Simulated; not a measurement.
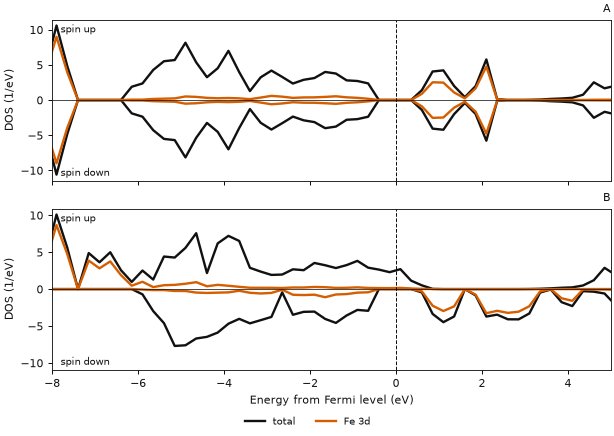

Spin-resolved densities of states of FeAgS2, space group I-42d (No. 122), 8 atoms in the cell, a database entry, rescaled, in two magnetic states on the same cell (spin down negative; each from its own Fermi level). Method: DFT with r2SCAN, PAW plane waves, Ueff = 4.6 eV on Fe d, spin-polarised, 5×5×5 k mesh, 500 eV cutoff, Fermi-Dirac smearing of 0.1 eV.

Q: Which panel is which state: ferromagnetic and antiferromagnetic?

A: A is antiferromagnetic (net moment 0.0 μB, local moments 8.1 μB in all, gap 1.06 eV); B is ferromagnetic (net moment 8.0 μB, local moments 8.2 μB in all, half-metal). Unequal spin channels mark a net moment; equal ones mean that moments cancel or are absent.

Q: Which of these states is lowest in energy?

A: The antiferromagnetic one; the ferromagnetic state lies 45 meV an atom higher. Other orders weren't compared here.

Run times: of two timed runs behind this (inputs of 8 atoms), the shorter took 12 min of wall time and the longer 13 min, on one thread (processor not recorded). The program was a development build.
